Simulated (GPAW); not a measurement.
**VOF2 monolayer: a ladder in the plane-wave cutoff**

Wanted: the cheapest choice of the plane-wave cutoff that holds the magnetic results of VOF2 monolayer.

Calculated with GPAW 26.7.0; PBE with U = 3.2 eV on V d; plane waves with GPAW's PAW setups, scalar-relativistic.

## 1. The structure

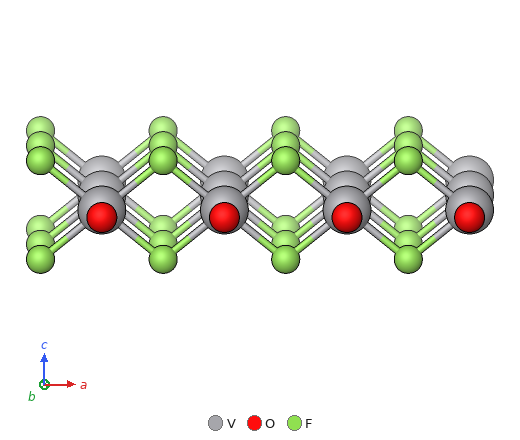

The cell as given, nearly edge on (vanadium grey, oxygen red, fluorine green). 4×3×1 cells are drawn. Some periodic images of atoms are drawn too.

The cell holds 4 atoms: 1 V, 1 O and 2 F. Its edges and angles: a = 3.103 Å, b = 3.633 Å, c = 17.510 Å, α = 90.0°, β = 90.0°, γ = 90.0°. It derives from VOF2. one layer cut from the bulk crystal, unrelaxed, 15 A of vacuum. Vacuum lies along c.

As a file:

```
V O F
1.0
     3.10288    0.00000    0.00000
     0.00000    3.63321    0.00000
     0.00000    0.00000   17.50976
V O F
1 1 2
Direct
  0.51988 0.50000 0.50000
  0.51988 0.00000 0.50000
  0.01985 0.50000 0.57167
  0.01991 0.50000 0.42833
```

## 2. Rung 1 (250 eV), start ferro +

The ladder starts at a low cutoff and climbs, to see from where on the results stand still.

File order1.py:

```python
import json
import numpy as np
from ase import Atoms
from ase.parallel import paropen, parprint
from gpaw import GPAW

atoms = Atoms(['V', 'O', 'F', 'F'],
    cell=[[3.102883, 0.0, 0.0],
         [0.0, 3.633212, 0.0],
         [0.0, 0.0, 17.509763]],
    scaled_positions=[[0.519878, 0.5, 0.5],
         [0.519878, 0.0, 0.5],
         [0.019848, 0.5, 0.571668],
         [0.019909, 0.5, 0.428332]],
    pbc=True,
    magmoms=[2.0, 0.0, 0.0, 0.0])
atoms.calc = GPAW(mode={'name': 'pw', 'ecut': 250},
    xc='PBE',
    kpts={'size': (8, 8, 1), 'gamma': True},
    occupations={'name': 'fermi-dirac', 'width': 0.05},
    convergence={'density': 1e-05, 'energy': 1e-05},
    maxiter=200,
    setups={'V': ':d,3.2'},
    symmetry={'tolerance': 1e-4},
    txt='order1.txt')
e = atoms.get_potential_energy(force_consistent=True)
res = {'free_energy': e, 'energy_sigma0': atoms.get_potential_energy(), 'fermi_energy': atoms.calc.get_fermi_level()}
res['moments'] = atoms.get_magnetic_moments().tolist()
res['total'] = atoms.get_magnetic_moment()
parprint('site moments (muB):', np.round(res['moments'], 3))
parprint(f"total moment: {res['total']:.3f} muB")
parprint(f'free energy: {e:.6f} eV')
atoms.calc.write('order1.gpw')
with paropen('results.json', 'w') as f:
    json.dump(res, f)
```

Launch:

```console
> OMP_NUM_THREADS=1 python3 order1.py > order1.log
```

Output:

```text
site moments (muB): [ 1.064 -0.074  0.002  0.002]
total moment: 1.000 muB
free energy: 22.310211 eV

--- order1.txt ---
Input parameters:
  mode=PW(ecut=250),
  convergence={'density': 1e-05, 'energy': 1e-05},
  kpts=MonkhorstPack(size=(8, 8, 1), gamma=True),
  maxiter=200,
  occupations=Occupations(name='fermi-dirac', width=0.05),
  setups={'V': ':d,3.2'},
  symmetry=Symmetry(tolerance=0.0001),
  xc=XC(name='PBE')

Diagonalizing LCAO Hamiltonian
Converting LCAO to pw mode
   .-------.
  /|       |
 * |       |
 | |       |
 | |       |
 | |       |
 | |       |
 | |       |
 | |       |
 | |       |
 |F|       |
 | |       |
 | |  V    |
 | | O     |
 |F|       |
 | |       |
 | |       |
 | |       |
 | |       |
 | |       |
 | |       |
 | |       |
 | .-------.
 |/       /
 *-------*

Atoms  # Å, Bohr magnetons
|   | symbol |        x |        y |         z |    initial magnetic moments |
|---|--------|----------|----------|-----------|-----------------------------|
| 0 |      V | 1.613121 | 1.816606 |  8.754881 | ( 0.0000,  0.0000,  2.0000) |
| 1 |      O | 1.613121 | 0.000000 |  8.754881 | ( 0.0000,  0.0000,  0.0000) |
| 2 |      F | 0.061586 | 1.816606 | 10.009771 | ( 0.0000,  0.0000,  0.0000) |
| 3 |      F | 0.061775 | 1.816606 |  7.499992 | ( 0.0000,  0.0000,  0.0000) |

Unit cell  # Å
| periodic |        x |        y |         z |   lengths |    angles |
|----------|----------|----------|-----------|-----------|-----------|
|      yes | 3.102883 | 0.000000 |  0.000000 |  3.102883 | 90.000000 |
|      yes | 0.000000 | 3.633212 |  0.000000 |  3.633212 | 90.000000 |
|      yes | 0.000000 | 0.000000 | 17.509763 | 17.509763 | 90.000000 |

Number of symmetries: 4

BZ-sampling:
  Number of BZ points: 64
  Number of IBZ points: 25

  Monkhorst-Pack size: [8, 8, 1]
  Monkhorst-Pack shift: [0.0625, 0.0625, 0.0]

Plane wave coefficients: 1808
Cutoff: 250.0 eV

Spin-components: 2 (collinear spins)
Bands:           25
Projectors:      21
Spin-degeneracy: 1
Datatype:        complex128

Parallelization:
  kpt:    1
  domain: 1
  band:   1

Density:
  Valence electrons: 33.0
  Components: 2
  Grid points: [12 14 64]
  Charge: 0.0  # |e|

Potential:
  Grid points: [12 14 64]

[... setups left out ...]
Reference energy: -33289.509434  # eV

eigensolver:
  PPCG
  Converge bands: occupied
  niter=2

density mixing:
  MSR1-Mixer
  Pratt-step length: 0.05
  Maximum mixing coefficient: 0.75
  Old densities: 10
  SVD Regularization: 0.005
  Good broyden scale: 1.0
  Trust region scale: 1.0
  Backstep threshold: 4.0
  History deletion threshold: 6.0
  Fourier metric: weight=20.0, sigma=0.015

occupation numbers:
  Fermi-Dirac:
    width: 0.0500  # eV

poisson solver:
  ecut: 2000.0  # eV

xc functional:
  name: PBE with 2 nearest neighbor stencil

convergence criteria:
- Maximum integral of absolute [dens]ity change: 1e-05 electrons / valence electron
- Maximum [total energy] change in last 3 cyles: 1e-05 eV / valence electron
- Maximum integral of absolute [eigenst]ate change: 4e-08 eV^2 / valence electron
maximum number of iterations: 200

SCF iterations
|iter     |      energy | eigst |  dens |  magmom |
|---------|-------------|-------|-------|---------|
|iter:   1|       0s |   19.877232 | -0.12 |       |  +2.0006|
|iter:   2|       2s |   20.518495 | -1.78 | -0.79 |  +1.9505|
|iter:   3|       4s |   22.562321 | -0.81 | -0.83 |  +1.2901|
|iter:   4|       6s |   21.943057 | -1.09 | -1.18 |  +1.0988|
|iter:   5|       7s |   22.430490 | -1.47 | -1.23 |  +1.0963|
|iter:   6|       9s |   22.336752 | -2.28 | -1.58 |  +1.0068|
|iter:   7|      11s |   22.321909 | -3.37 | -2.13 |  +1.0048|
|iter:   8|      13s |   22.311520 | -3.30 | -2.27 |  +0.9982|
|iter:   9|      15s |   22.310690 | -3.90 | -2.60 |  +0.9984|
|iter:  10|      17s |   22.310230 | -4.42 | -2.95 |  +1.0001|
|iter:  11|      18s |   22.310214 | -5.57 | -3.57 |  +1.0001|
|iter:  12|      20s |   22.310212c| -6.35 | -3.95 |  +1.0000|
|iter:  13|      22s |   22.310211c| -7.04 | -4.50 |  +1.0000|
|iter:  14|      24s |   22.310211c| -7.51c| -5.00 |  +1.0000|
|iter:  15|      25s |   22.310211c| -7.82c| -5.51c|  +1.0000|

Converged in 15 steps
Energy contributions relative to reference atoms: (reference = -33289.509434)

Energy contributions:
  Kinetic:        -161.264583
  Coulomb:         187.193476
  Zero:              1.697184
  External:          0.000000
  Xc:               -5.315865
  Entropy:          -0.000000
  Spinorbit:         0.000000
  ----------------------------
  Free energy:      22.310211
  Extrapolated:     22.310211

dipole moment: (-17.000331, -10.625455, 0.000006)  # |e|*Ang

Total magnetic moment: (0.000000, 0.000000, 0.999999)

Local magnetic moments
|        x |        y |         z |
|----------|----------|-----------|
| 0.000000 | 0.000000 |  1.063920 |  # V    0
| 0.000000 | 0.000000 | -0.073552 |  # O    1
| 0.000000 | 0.000000 |  0.001515 |  # F    2
| 0.000000 | 0.000000 |  0.001515 |  # F    3

Fermi level: -5.106
Eigenvalues  # (at kpt = [0.000, 0.000, 0.000])
| band index |      eig [eV] | occ [0-1] |      eig [eV] | occ [0-1] |
|------------|---------------|-----------|---------------|-----------|
|          0 |       -71.068 |     1.000 |       -69.931 |     1.000 |
|        ... |               |           |               |           |
|          9 |        -8.907 |     1.000 |        -8.910 |     1.000 |
|         10 |        -8.765 |     1.000 |        -8.699 |     1.000 |
|         11 |        -8.674 |     1.000 |        -8.656 |     1.000 |
|         12 |        -8.227 |     1.000 |        -8.194 |     1.000 |
|         13 |        -7.228 |     1.000 |        -7.322 |     1.000 |
|         14 |        -6.964 |     1.000 |        -7.132 |     1.000 |
|         15 |        -6.876 |     1.000 |        -5.911 |     1.000 |
|         16 |        -5.689 |     1.000 |        -3.395 |     0.000 |
|         17 |        -4.435 |     0.000 |        -2.952 |     0.000 |
|         18 |        -3.811 |     0.000 |        -2.413 |     0.000 |
|         19 |        -2.772 |     0.000 |        -1.288 |     0.000 |
|         20 |        -0.841 |     0.000 |        -0.412 |     0.000 |
|         21 |         0.780 |     0.000 |         0.905 |     0.000 |
|         22 |         1.557 |     0.000 |         1.561 |     0.000 |
|         23 |         1.980 |     0.000 |         2.001 |     0.000 |
|         24 |         3.207 |     0.000 |         3.222 |     0.000 |

Gap: 1.189 eV
Transition (v -> c):
  (s=0, k=0, n=16, [0.00, 0.00, 0.00]) -> (s=0, k=20, n=17, [0.50, 0.00, 0.00])
Direct/indirect transitions are different
Direct gap: 1.254 eV
Transition at: (s=0, k=0, n=16, [0.00, 0.00, 0.00])
```

Run time: 29 s. Hardware: 1 MPI rank of Intel Xeon Platinum 8488C (Sapphire Rapids), shared host; peak memory 0.2 GiB.

Spin moment in the augmentation sphere by atom:

```
atom  spin moment in the augmentation sphere (μB)
  V1                                         1.06
  O2                                        -0.07
  F3                                         0.00
  F4                                         0.00
```

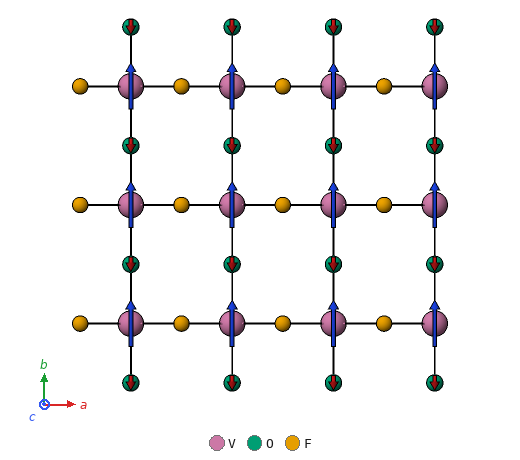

Spin moment in the augmentation sphere as arrows, the longest 1.06 μB. Up and down stand for the sign. Arrows give size and sign along the axis of quantisation, drawn up and down the page. Each arrow also spans its atom, so small moments look longer than they are. The two directions have two colours. 4×3×1 cells are drawn. Some periodic images of atoms are drawn too.

Numbers from this step:

```yaml
magnetization: 1.0000 μB
final_state: ferromagnetic
```

After 15 cycles the largest moment stands at 1.06 μB.

## 3. Rung 1 (250 eV), start antiferro q=(0,1/2,0) +-

The second start gives the energy difference between the two end states, the quantity that is followed up the ladder. Its q is in fractions of the reciprocal vectors of the first run's cell.

File order2.py:

```python
import json
import numpy as np
from ase import Atoms
from ase.parallel import paropen, parprint
from gpaw import GPAW

atoms = Atoms(['V', 'V', 'O', 'O', 'F', 'F', 'F', 'F'],
    cell=[[3.102883, 0.0, 0.0],
         [0.0, 7.266424, 0.0],
         [0.0, 0.0, 17.509763]],
    scaled_positions=[[0.519878, 0.25, 0.5],
         [0.519878, 0.75, 0.5],
         [0.519878, 0.0, 0.5],
         [0.519878, 0.5, 0.5],
         [0.019848, 0.25, 0.571668],
         [0.019848, 0.75, 0.571668],
         [0.019909, 0.25, 0.428332],
         [0.019909, 0.75, 0.428332]],
    pbc=True,
    magmoms=[2.0, -2.0, 0.0, 0.0, 0.0, 0.0, 0.0, 0.0])
atoms.calc = GPAW(mode={'name': 'pw', 'ecut': 250},
    xc='PBE',
    kpts={'size': (8, 4, 1), 'gamma': True},
    occupations={'name': 'fermi-dirac', 'width': 0.05},
    convergence={'density': 1e-05, 'energy': 1e-05},
    maxiter=200,
    setups={'V': ':d,3.2'},
    symmetry={'tolerance': 1e-4},
    txt='order2.txt')
e = atoms.get_potential_energy(force_consistent=True)
res = {'free_energy': e, 'energy_sigma0': atoms.get_potential_energy(), 'fermi_energy': atoms.calc.get_fermi_level()}
res['moments'] = atoms.get_magnetic_moments().tolist()
res['total'] = atoms.get_magnetic_moment()
parprint('site moments (muB):', np.round(res['moments'], 3))
parprint(f"total moment: {res['total']:.3f} muB")
parprint(f'free energy: {e:.6f} eV')
atoms.calc.write('order2.gpw')
with paropen('results.json', 'w') as f:
    json.dump(res, f)
```

Launch:

```console
> OMP_NUM_THREADS=1 python3 order2.py > order2.log
```

Output:

```text
site moments (muB): [ 1.069 -1.069  0.     0.     0.007 -0.007  0.007 -0.007]
total moment: -0.000 muB
free energy: 44.451597 eV

--- order2.txt ---
Input parameters:
  mode=PW(ecut=250),
  convergence={'density': 1e-05, 'energy': 1e-05},
  kpts=MonkhorstPack(size=(8, 4, 1), gamma=True),
  maxiter=200,
  occupations=Occupations(name='fermi-dirac', width=0.05),
  setups={'V': ':d,3.2'},
  symmetry=Symmetry(tolerance=0.0001),
  xc=XC(name='PBE')

Diagonalizing LCAO Hamiltonian
Converting LCAO to pw mode
     .-------.
    /|       |
   / |       |
  /  |       |
 *   |       |
 |   |       |
 |   |       |
 |   |       |
 |   |       |
 |   |       |
 |  F|       |
 |   |       |
 |F  |  V    |
 |   | O     |
 |  F|V      |
 |   O       |
 |F  |       |
 |   |       |
 |   |       |
 |   |       |
 |   |       |
 |   |       |
 |   .-------.
 |  /       /
 | /       /
 |/       /
 *-------*

Atoms  # Å, Bohr magnetons
|   | symbol |        x |        y |         z |    initial magnetic moments |
|---|--------|----------|----------|-----------|-----------------------------|
| 0 |      V | 1.613121 | 1.816606 |  8.754881 | ( 0.0000,  0.0000,  2.0000) |
| 1 |      V | 1.613121 | 5.449818 |  8.754881 | ( 0.0000,  0.0000, -2.0000) |
| 2 |      O | 1.613121 | 0.000000 |  8.754881 | ( 0.0000,  0.0000,  0.0000) |
| 3 |      O | 1.613121 | 3.633212 |  8.754881 | ( 0.0000,  0.0000,  0.0000) |
| 4 |      F | 0.061586 | 1.816606 | 10.009771 | ( 0.0000,  0.0000,  0.0000) |
| 5 |      F | 0.061586 | 5.449818 | 10.009771 | ( 0.0000,  0.0000,  0.0000) |
[...]
Entropy:          -0.000000
  Spinorbit:         0.000000
  ----------------------------
  Free energy:      44.451597
  Extrapolated:     44.451597

dipole moment: (-33.996592, -21.250444, 0.000011)  # |e|*Ang

Total magnetic moment: (0.000000, 0.000000, -0.000000)

Local magnetic moments
|        x |        y |         z |
|----------|----------|-----------|
| 0.000000 | 0.000000 |  1.068880 |  # V    0
| 0.000000 | 0.000000 | -1.068880 |  # V    1
| 0.000000 | 0.000000 |  0.000000 |  # O    2
| 0.000000 | 0.000000 |  0.000000 |  # O    3
| 0.000000 | 0.000000 |  0.006784 |  # F    4
| 0.000000 | 0.000000 | -0.006784 |  # F    5
| 0.000000 | 0.000000 |  0.006784 |  # F    6
| 0.000000 | 0.000000 | -0.006784 |  # F    7

Fermi level: -4.958
Eigenvalues  # (at kpt = [0.000, 0.000, 0.000])
| band index |      eig [eV] | occ [0-1] |      eig [eV] | occ [0-1] |
|------------|---------------|-----------|---------------|-----------|
|          0 |       -71.075 |     1.000 |       -71.075 |     1.000 |
|        ... |               |           |               |           |
|         25 |        -8.205 |     1.000 |        -8.205 |     1.000 |
|         26 |        -8.120 |     1.000 |        -8.120 |     1.000 |
|         27 |        -7.375 |     1.000 |        -7.375 |     1.000 |
|         28 |        -7.293 |     1.000 |        -7.293 |     1.000 |
[...]
|         38 |        -1.353 |     0.000 |        -1.353 |     0.000 |
|         39 |        -0.826 |     0.000 |        -0.826 |     0.000 |
|         40 |        -0.395 |     0.000 |        -0.395 |     0.000 |
|        ... |               |           |               |           |
|         43 |         1.558 |     0.000 |         1.558 |     0.000 |

Gap: 1.703 eV
Transition (v -> c):
  (s=1, k=0, n=32, [0.00, 0.00, 0.00]) -> (s=0, k=15, n=33, [0.50, 0.00, 0.00])
Direct/indirect transitions are different
Direct gap: 1.831 eV
Transition at: (s=1->0, k=0, n=32, [0.00, 0.00, 0.00])


[key lines of the parts left out:]
Converged in 16 steps
```

Wall time 89 s (1 MPI rank); peak memory 0.3 GiB.

Spin moment in the augmentation sphere by atom:

```
atom  spin moment in the augmentation sphere (μB)
  V1                                         1.07
  V2                                        -1.07
  O3                                         0.00
  O4                                         0.00
  F5                                         0.01
  F6                                        -0.01
  F7                                         0.01
  F8                                        -0.01
```

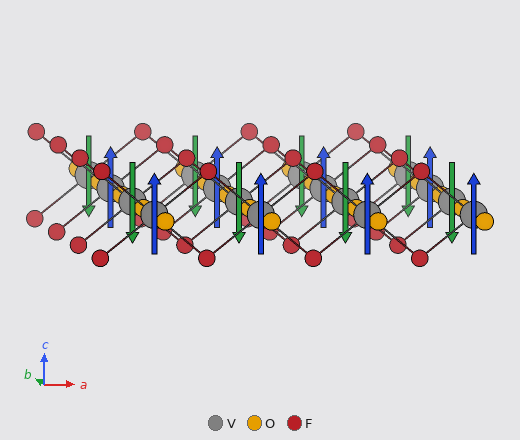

Spin moment in the augmentation sphere as arrows, the longest 1.07 μB. Up and down stand for the sign. Arrows give size and sign along the axis of quantisation, drawn up and down the page. The two directions have two colours. 4×2×1 cells are drawn. Some periodic images of atoms are drawn too.

Numbers from this step:

```yaml
magnetization: 0 μB
final_state: antiferromagnetic
```

This start lies -84.4 meV a seeded atom from the first; its largest moment is 1.07 μB.

## 4. Rung 2 (325 eV), start ferro +

order1.py is the script of step 2 with these lines changed:

```diff
@@ -16,3 +16,3 @@
     magmoms=[2.0, 0.0, 0.0, 0.0])
-atoms.calc = GPAW(mode={'name': 'pw', 'ecut': 250},
+atoms.calc = GPAW(mode={'name': 'pw', 'ecut': 325},
     xc='PBE',
```

Launch:

```console
> OMP_NUM_THREADS=1 python3 order1.py > order1.log
```

Output:

```text
site moments (muB): [ 1.077e+00 -8.700e-02  1.000e-03  1.000e-03]
total moment: 1.000 muB
free energy: -10.450466 eV

--- order1.txt ---
Input parameters:
  mode=PW(ecut=325),
  convergence={'density': 1e-05, 'energy': 1e-05},
  kpts=MonkhorstPack(size=(8, 8, 1), gamma=True),
  maxiter=200,
  occupations=Occupations(name='fermi-dirac', width=0.05),
  setups={'V': ':d,3.2'},
  symmetry=Symmetry(tolerance=0.0001),
[...]
|         21 |         1.170 |     0.000 |         1.269 |     0.000 |
|         22 |         1.748 |     0.000 |         1.755 |     0.000 |
|         23 |         2.188 |     0.000 |         2.214 |     0.000 |
|         24 |         3.390 |     0.000 |         3.404 |     0.000 |

Gap: 1.425 eV
Transition (v -> c):
  (s=0, k=0, n=16, [0.00, 0.00, 0.00]) -> (s=0, k=20, n=17, [0.50, 0.00, 0.00])
Direct/indirect transitions are different
Direct gap: 1.512 eV
Transition at: (s=0, k=0, n=16, [0.00, 0.00, 0.00])


[key lines of the parts left out:]
Free energy:     -10.450466
Converged in 15 steps
dipole moment: (-16.360950, -10.414553, 0.000006)  # |e|*Ang
Fermi level: -5.247
```

Wall time 45 s (1 MPI rank); peak memory 0.24 GiB.

Read from the output:

* magnetization: 1 μB
* final state: ferromagnetic
* largest moment: 1.077 μB

The largest moment moves by +0.01 μB from rung 1, at 1.5 times its CPU time.

## 5. Rung 2 (325 eV), start antiferro q=(0,1/2,0) +-

order2.py is the script of step 3 with these lines changed:

```diff
@@ -20,3 +20,3 @@
     magmoms=[2.0, -2.0, 0.0, 0.0, 0.0, 0.0, 0.0, 0.0])
-atoms.calc = GPAW(mode={'name': 'pw', 'ecut': 250},
+atoms.calc = GPAW(mode={'name': 'pw', 'ecut': 325},
     xc='PBE',
```

Launch:

```console
> OMP_NUM_THREADS=1 python3 order2.py > order2.log
```

Output:

```text
site moments (muB): [ 1.076 -1.076 -0.    -0.     0.008 -0.008  0.008 -0.008]
total moment: -0.000 muB
free energy: -20.899271 eV

--- order2.txt ---
Input parameters:
  mode=PW(ecut=325),
  convergence={'density': 1e-05, 'energy': 1e-05},
  kpts=MonkhorstPack(size=(8, 4, 1), gamma=True),
  maxiter=200,
  occupations=Occupations(name='fermi-dirac', width=0.05),
  setups={'V': ':d,3.2'},
[...]
|         39 |        -1.196 |     0.000 |        -1.196 |     0.000 |
|         40 |        -0.742 |     0.000 |        -0.742 |     0.000 |
|        ... |               |           |               |           |
|         43 |         1.751 |     0.000 |         1.751 |     0.000 |

Gap: 1.956 eV
Transition (v -> c):
  (s=0, k=0, n=32, [0.00, 0.00, 0.00]) -> (s=0, k=15, n=33, [0.50, 0.00, 0.00])
Direct/indirect transitions are different
Direct gap: 2.088 eV
Transition at: (s=0, k=0, n=32, [0.00, 0.00, 0.00])


[key lines of the parts left out:]
Free energy:     -20.899271
Converged in 16 steps
dipole moment: (-32.721790, -20.829198, 0.000011)  # |e|*Ang
Fermi level: -5.107
```

Elapsed: 2.2 min, on 1 MPI rank; peak memory 0.39 GiB.

Read from the output:

| Quantity | Value |
| --- | --- |
| magnetization | 0 μB |
| final state | antiferromagnetic |
| largest moment | 1.077 μB |

This start lies +0.8 meV a seeded atom from the first, a change of +85.2 meV since rung 1; its largest moment is 1.08 μB.

## 6. Rung 3 (400 eV), start ferro +

order1.py is the script of step 4 with these lines changed:

```diff
@@ -16,3 +16,3 @@
     magmoms=[2.0, 0.0, 0.0, 0.0])
-atoms.calc = GPAW(mode={'name': 'pw', 'ecut': 325},
+atoms.calc = GPAW(mode={'name': 'pw', 'ecut': 400},
     xc='PBE',
```

Launch:

```console
> OMP_NUM_THREADS=1 python3 order1.py > order1.log
```

Output:

```text
site moments (muB): [ 1.081 -0.09   0.     0.   ]
total moment: 1.000 muB
free energy: -21.181897 eV

--- order1.txt ---
Input parameters:
  mode=PW(ecut=400),
  convergence={'density': 1e-05, 'energy': 1e-05},
  kpts=MonkhorstPack(size=(8, 8, 1), gamma=True),
  maxiter=200,
  occupations=Occupations(name='fermi-dirac', width=0.05),
  setups={'V': ':d,3.2'},
  symmetry=Symmetry(tolerance=0.0001),
  xc=XC(name='PBE')

[...]
|         21 |         1.320 |     0.000 |         1.413 |     0.000 |
|         22 |         1.848 |     0.000 |         1.857 |     0.000 |
|         23 |         2.350 |     0.000 |         2.373 |     0.000 |
|         24 |         3.528 |     0.000 |         3.542 |     0.000 |

Gap: 1.370 eV
Transition (v -> c):
  (s=0, k=0, n=16, [0.00, 0.00, 0.00]) -> (s=0, k=20, n=17, [0.50, 0.00, 0.00])
Direct/indirect transitions are different
Direct gap: 1.445 eV
Transition at: (s=0, k=0, n=16, [0.00, 0.00, 0.00])


[key lines of the parts left out:]
Free energy:     -21.181897
Converged in 16 steps
dipole moment: (-16.096302, -10.294013, 0.000006)  # |e|*Ang
Fermi level: -5.247
```

It took 71 s on 1 MPI rank; peak memory 0.29 GiB.

Numbers from this step:

| Property | Result |
| --- | --- |
| magnetization | 1.000 μB |
| final state | ferromagnetic |
| largest moment | 1.081 μB |

The largest moment is that of rung 2, at 1.6 times its CPU time.

(Part 1 of 2 ends here.)

[Logs and program files are shortened in this print: banners, set-up blocks, solver, clock and traceback lines can be left out without a mark of their own.]

[Logs are printed without paths, hosts, clocks, repeated set-up lines and the standing remarks that a program may print on its own settings, such as how far it seeks lower states.]

[Hosts, paths, dates, database ids (printed as entryN), source tags and the programs' standing remarks are cut or masked in the printed files.]

[Where a cell is said to come from a database of computed structures, the database is the Materials Project.]
